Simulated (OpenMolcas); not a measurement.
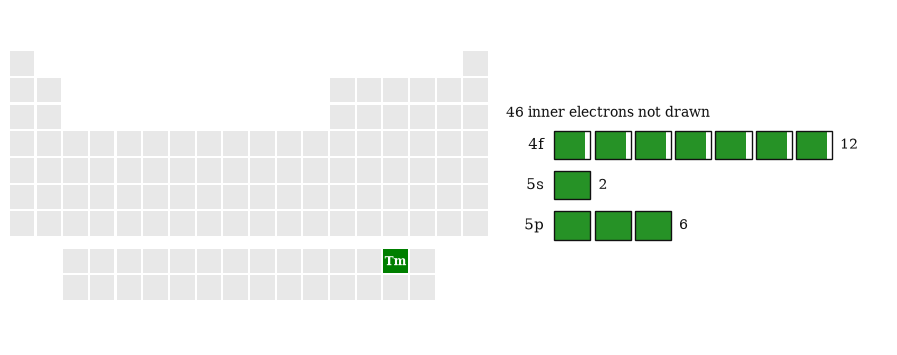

*Left, the place of thulium in the periodic table; right, the outer shells of the leading configuration of the lowest level: a box for each of the 2l + 1 orbitals, shaded by the share of the shell that is filled, with the electron count at the right.*

# Multiconfigurational calculation for Tm³⁺

System: Tm³⁺, among 6 point charges of −1 e at 3.06 Å, trigonal antiprism (D3d), axial distortion 0.98, whose field is part of the energies.
Method: state-averaged SS-CASPT2, IPEA shift 0.25, imaginary shift 0.1 hartree, closed shells 5s 5p correlated, active space 12 electrons in the shell 4f, basis ANO-RCC-VDZP, DKH2 scalar Hamiltonian, spin-orbit coupling by RASSI with atomic mean-field integrals (OpenMolcas).

Input file:
```
&GATEWAY
Coord
1

Tm 0.0 0.0 0.0
Basis=ANO-RCC-VDZP
Group=XYZ
NoMove
AngMom=0.0 0.0 0.0
AMFI
XField
3 Angstrom 0
0.000000 2.464271 1.814103 -1.000000
2.134121 -1.232135 1.814103 -1.000000
2.134121 1.232135 -1.814103 -1.000000
&SEWARD
&RASSCF
FileOrb=start.orb
Symmetry=1
Spin=3
nActEl=12 0 0
Inactive=15 12
Ras2=0 7
CIRoot=21 21 1
SDav=21
CIMx=300
Iter=120 100
PrWF=0.3
OrbListing=Nothing
MaxOrb=0
>>> COPY $Project.JobIph JOB001
&RASSCF
FileOrb=start.orb
Symmetry=1
Spin=1
nActEl=12 0 0
Inactive=15 12
Ras2=0 7
CIRoot=28 28 1
SDav=28
CIMx=300
Iter=120 100
PrWF=0.3
OrbListing=Nothing
MaxOrb=0
CIOnly
>>> COPY $Project.JobIph JOB002
&RASSI
NrOfJobIphs=2 21 27
1 2 3 4 5 6 7 8 9 10 11 12 13 14 15 16 17 18 19 20 21
1 2 3 4 5 6 7 8 9 10 11 12 13 14 15 16 17 18 19 20 21 22 23 24 25 26 27
IphNames
JOB001
JOB002
EJob
SpinOrbit
DIPRint=1.0
SOCoupling=1000.0
Subsets=2
Property=9
'ANGMOM' 1 'ANGMOM' 2 'ANGMOM' 3 'MLTPL  1' 1 'MLTPL  1' 2 'MLTPL  1' 3
'AMFI' 1 'AMFI' 2 'AMFI' 3
SOProperty=3
'ANGMOM' 1 'ANGMOM' 2 'ANGMOM' 3
>>> COPY JOB001 $Project.JobIph
&CASPT2
Multistate=21 1 2 3 4 5 6 7 8 9 10 11 12 13 14 15 16 17 18 19 20 21
NoMult
Frozen=14 9
IPEA=0.25
Imaginary=0.1
MaxIter=60
WThr=0.0 0.3 0.05
PrWF=0.5
NoMix
>>> COPY JOB002 $Project.JobIph
&CASPT2
Multistate=27 1 2 3 4 5 6 7 8 9 10 11 12 13 14 15 16 17 18 19 20 21 22
23 24 25 26 27
NoMult
Frozen=14 9
IPEA=0.25
Imaginary=0.1
MaxIter=60
WThr=0.0 0.3 0.05
PrWF=0.5
NoMix
```

The file start.orb holds starting orbitals from an earlier step. A driver script formed the levels outside the program, from RASSI's spin-orbit matrix and the CASPT2 energies (for multi-state variants, the effective Hamiltonian), averaged over the components of each term or state. The log and the time are those of the CASPT2 step.

Run as:
```bash
OMP_NUM_THREADS=1 MOLCAS_MEM=2252 MOLCAS_PROJECT=a pymolcas a.inp > a.log  # once for each step of the input, in one work folder
```

Output (extracts):
```
--- CASPT2 ---
Orbital specifications:
      -----------------------

      Symmetry species                           1   2
                                                ag  au
      Frozen orbitals                           14   9
      Inactive orbitals                          1   3
      Active orbitals                            0   7
      Secondary orbitals                        21  13
      Deleted orbitals                           0   0
      Number of basis functions                 36  32
Type of calculation                        SS-CASPT2
      Fock operator                              state-specific
      IPEA shift                                 0.25
      Real shift                                 0.00
      Imaginary shift                            0.10
      The input orbitals will be transformed to quasi-canonical
Reference energy:      -13556.4861025947
      E2 (Non-variational):      -0.8333852953
      Shift correction:          -0.0002347204
      E2 (Variational):          -0.8336200157
      Total energy:          -13557.3197226103
      Residual norm:              0.0000000775
      Reference weight:           0.88823
      Contributions to the CASPT2 correlation energy
      Active & Virtual Only:         -0.4208282601
      One Inactive Excited:          -0.2669760758
      Two Inactive Excited:          -0.1455809594
Reference energy:      -13556.4860629723
      E2 (Non-variational):      -0.8336398302
      Shift correction:          -0.0002354964
      E2 (Variational):          -0.8338753266
      Total energy:          -13557.3199382989
      Residual norm:              0.0000000622
      Reference weight:           0.88810
      Contributions to the CASPT2 correlation energy
      Active & Virtual Only:         -0.4209956907
      One Inactive Excited:          -0.2670649440
      Two Inactive Excited:          -0.1455791955
::    CASPT2 Root  1     Total energy: -13557.31972261
::    CASPT2 Root  2     Total energy: -13557.31993830
::    CASPT2 Root  3     Total energy: -13557.31998421
::    CASPT2 Root  4     Total energy: -13557.31945364
::    CASPT2 Root  5     Total energy: -13557.31943775
::    CASPT2 Root  6     Total energy: -13557.31918303
::    CASPT2 Root  7     Total energy: -13557.31953840
::    CASPT2 Root  8     Total energy: -13557.31969636
::    CASPT2 Root  9     Total energy: -13557.31971624
::    CASPT2 Root 10     Total energy: -13557.31949444
::    CASPT2 Root 11     Total energy: -13557.31948092
::    CASPT2 Root 12     Total energy: -13557.28998465
::    CASPT2 Root 13     Total energy: -13557.28965917
::    CASPT2 Root 14     Total energy: -13557.28972963
::    CASPT2 Root 15     Total energy: -13557.28970839
::    CASPT2 Root 16     Total energy: -13557.28960643
::    CASPT2 Root 17     Total energy: -13557.28960307
::    CASPT2 Root 18     Total energy: -13557.28969085
::    CASPT2 Root 19     Total energy: -13557.17017036
::    CASPT2 Root 20     Total energy: -13557.16991986
::    CASPT2 Root 21     Total energy: -13557.16980052
--- CASPT2 ---
Orbital specifications:
      -----------------------

      Symmetry species                           1   2
                                                ag  au
      Frozen orbitals                           14   9
      Inactive orbitals                          1   3
      Active orbitals                            0   7
      Secondary orbitals                        21  13
      Deleted orbitals                           0   0
      Number of basis functions                 36  32
Type of calculation                        SS-CASPT2
      Fock operator                              state-specific
      IPEA shift                                 0.25
      Real shift                                 0.00
      Imaginary shift                            0.10
      The input orbitals will be transformed to quasi-canonical
Reference energy:      -13556.4449990803
      E2 (Non-variational):      -0.8322201893
      Shift correction:          -0.0002368309
      E2 (Variational):          -0.8324570202
      Total energy:          -13557.2774561004
      Residual norm:              0.0000001867
      Reference weight:           0.88847
      Contributions to the CASPT2 correlation energy
      Active & Virtual Only:         -0.4204356647
      One Inactive Excited:          -0.2662119396
      Two Inactive Excited:          -0.1455725851
Reference energy:      -13556.4449871332
      E2 (Non-variational):      -0.8319778946
      Shift correction:          -0.0002362397
      E2 (Variational):          -0.8322141343
      Total energy:          -13557.2772012675
      Residual norm:              0.0000001897
      Reference weight:           0.88856
      Contributions to the CASPT2 correlation energy
      Active & Virtual Only:         -0.4202066232
      One Inactive Excited:          -0.2661984695
      Two Inactive Excited:          -0.1455728020
::    CASPT2 Root  1     Total energy: -13557.27745610
::    CASPT2 Root  2     Total energy: -13557.27720127
::    CASPT2 Root  3     Total energy: -13557.27712977
::    CASPT2 Root  4     Total energy: -13557.27636353
::    CASPT2 Root  5     Total energy: -13557.27642397
::    CASPT2 Root  6     Total energy: -13557.27719083
::    CASPT2 Root  7     Total energy: -13557.27724634
::    CASPT2 Root  8     Total energy: -13557.27625501
::    CASPT2 Root  9     Total energy: -13557.27583105
::    CASPT2 Root 10     Total energy: -13557.20389308
::    CASPT2 Root 11     Total energy: -13557.20414060
::    CASPT2 Root 12     Total energy: -13557.20361726
::    CASPT2 Root 13     Total energy: -13557.20384219
::    CASPT2 Root 14     Total energy: -13557.20333007
::    CASPT2 Root 15     Total energy: -13557.17412971
::    CASPT2 Root 16     Total energy: -13557.17252130
::    CASPT2 Root 17     Total energy: -13557.17257031
::    CASPT2 Root 18     Total energy: -13557.17376779
::    CASPT2 Root 19     Total energy: -13557.17410722
::    CASPT2 Root 20     Total energy: -13557.17540224
::    CASPT2 Root 21     Total energy: -13557.17398714
::    CASPT2 Root 22     Total energy: -13557.17439781
::    CASPT2 Root 23     Total energy: -13557.17424852
::    CASPT2 Root 24     Total energy: -13557.17404542
::    CASPT2 Root 25     Total energy: -13557.17410880
::    CASPT2 Root 26     Total energy: -13557.16843438
::    CASPT2 Root 27     Total energy: -13557.16845703
```

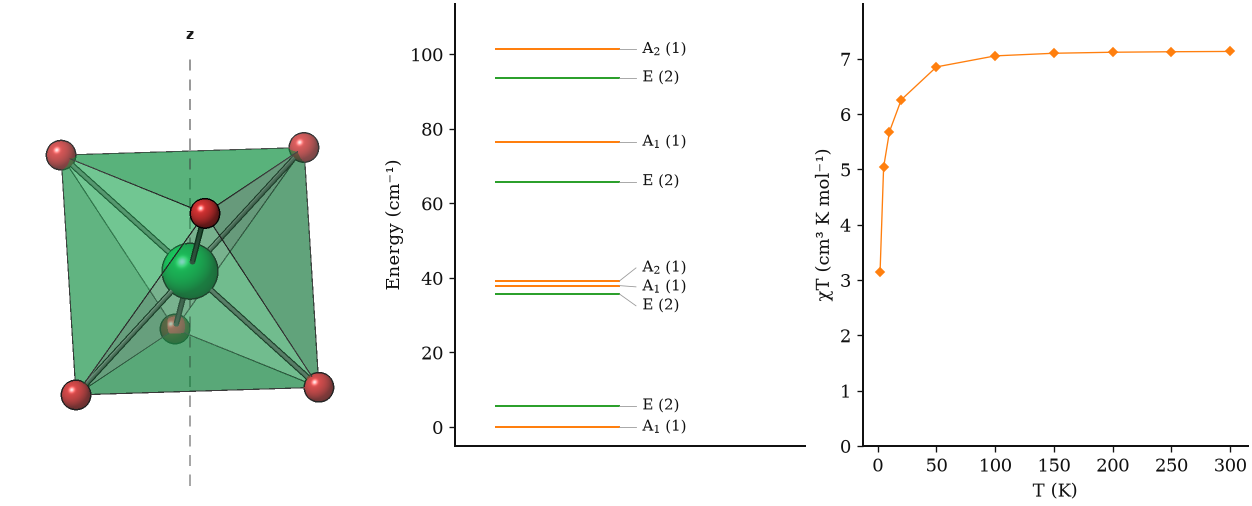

*Tm³⁺ (4f¹²) among 6 point charges of −1 e at 3.06 Å, arranged as: trigonal antiprism (D3d), axial distortion 0.98, with its levels and susceptibility. Labels give the representation in O, Td, D4 or D3 as the site allows (double group for half-integer spin) where it could be assigned and, in brackets, the degeneracy; spin-free states, where drawn, share the zero of the spin-orbit levels. Powder susceptibility by Van Vleck's formula.*

The ground level is A₁, non-degenerate, 99 % from states of spin multiplicity 3 (of the 28 states of multiplicity 1, 27 enter the spin-orbit step), effective J = 6.00, with |mJ| = 0 the largest share (86 %). The next level lies at 5.7 cm⁻¹ (E). The lowest J multiplet spreads over 101 cm⁻¹. χT is 3.15 cm³ K mol⁻¹ at 2 K and 7.13 at 300 K, an effective moment of 7.55 μB.

Summary:

- outcome: converged
- energy of the lowest spin-free term: −13557.31996 hartree
- energy of the lowest spin-orbit level: −13557.35200 hartree
- CASPT2 correlation energy: −0.8339 hartree
- largest spread among components of a term: 74.5 cm⁻¹
- lowest reference weight: 0.885
- hardware: 1 thread of Arm Neoverse V1, 24 GiB of memory available, shared host
- wall time: 11 s

Remarks:

The components of ¹E, which symmetry makes degenerate, are split by 74 cm⁻¹ in CASPT2, and those of 2 more by over 50 cm⁻¹. This is an artefact; the levels of such states rest on averages and are uncertain by about as much. To bear in mind: point charges have no covalency.
